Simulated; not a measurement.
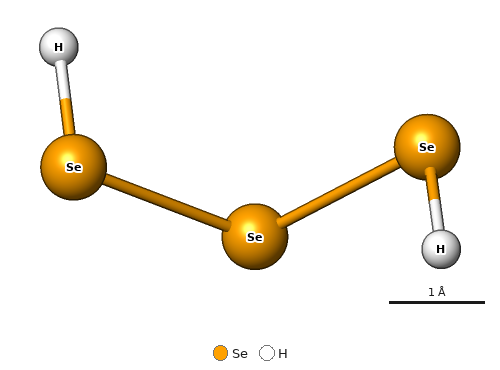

Figure 1. The structure as given in the input (ball-and-stick view, seen at a tilt). Bond lengths as drawn: H–Se 1.48 Å and Se–Se 2.33 Å.

H$_{2}$Se$_{3}$: single-point calculation

System: H$_{2}$Se$_{3}$.
Method: RKS PBE0-D4/def2-SVP.

The geometry comes from this level: PBE0-D4/def2-SVP.

The input
```yaml
crystal:
  periodic: [false, false, false]
  atoms:
    - {symbol: Se, position_ang: [0.719075, -0.224955, 1.718790]}
    - {symbol: Se, position_ang: [-0.325750, 1.132567, 0.134798]}
    - {symbol: Se, position_ang: [-0.599212, -0.190372, -1.767375]}
    - {symbol: H, position_ang: [2.102488, 0.057250, 1.289439]}
    - {symbol: H, position_ang: [-1.896592, -0.774490, -1.375652]}
basis:
  gaussian: {orbitals: def2-SVP, initial_orbitals: start.molden}
hamiltonian: {xc: pbe0, dispersion: d4}
output: {orbitals: {seedname: orbitals}}
```

Run as:
```bash
dft run in.yaml --threads 4 --pin off --events-out ev --progress --plain --max-ram 3916MiB
```

The program's output
```
Functional definition: PBE0
  name "PBE0"
  cite "Adamo & Barone, J. Chem. Phys. 110, 6158 (1999) doi:10.1063/1.478522"
  cite "Perdew, Burke & Ernzerhof, Phys. Rev. Lett. 77, 3865 (1996) doi:10.1103/PhysRevLett.77.3865"
  parent pbe
  parameter a = 0.25
  parameter kappa = 0.804
  parameter beta = 0.06672455060314922
  exchange = (1 - a)*pbe_x(kappa = kappa, mu = beta*pi^2/3) + a*exact_x
  correlation = pbe_c(beta = beta)
1027 factors; integrals over basis functions are off by at most 1.1e-3 eV
mean field evaluation 1: about -196035.0354 eV, gradient 2.4e-1 eV
mean field evaluation 2: about -196035.0654 eV, gradient 2.8e-4 eV
mean field evaluation 4: about -196035.0654 eV, gradient 1.2e-5 eV
mean field evaluation 8: about -196035.0353 eV, gradient 3.5e-1 eV
mean field evaluation 16: about -196035.0654 eV, gradient 5.2e-4 eV
mean field -196035.06539287 eV, -7204.1557758481 hartree, gradient 1.2e-5 eV, S^2 0.000000; 1 other end points of the search recorded, 0 dependent functions left out
reference -196035.06541310 eV, -7204.1557765916 hartree; 52, 52 occupied and 54, 54 virtual orbitals, 1027 factors
Total energy: -196035.20285585 eV, -7204.1608275195 hartree
```

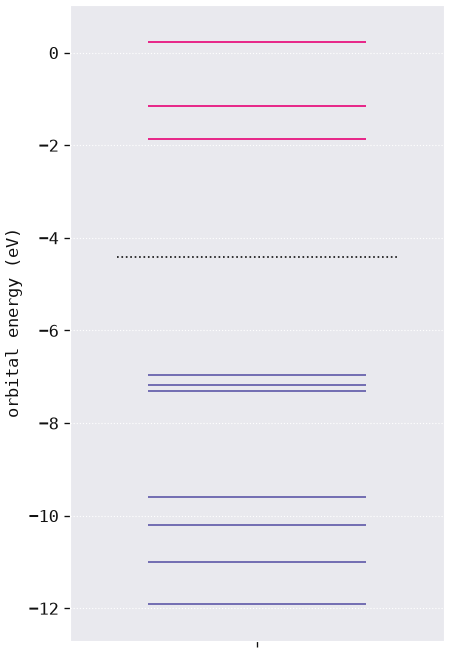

Figure 2. Orbital energies near the frontier; the dotted line parts filled from empty levels, and levels within 0.02 eV of each other stand side by side. Highest filled −6.97 eV, lowest empty −1.87 eV, 5.10 eV apart.

Key numbers

- outcome: converged
- total energy: −196035.2029 eV
- mean-field energy: −196035.0654 eV
- dispersion energy: −0.1374 eV
- SCF solution under orbital rotations: stable
- HOMO: −6.97 eV
- LUMO: −1.87 eV
- hardware: 4 threads of Arm Neoverse V1, 23 GiB of memory available, shared host
- wall time: 2 s (CPU time 6.3 s)
- peak memory: 0.24 GiB
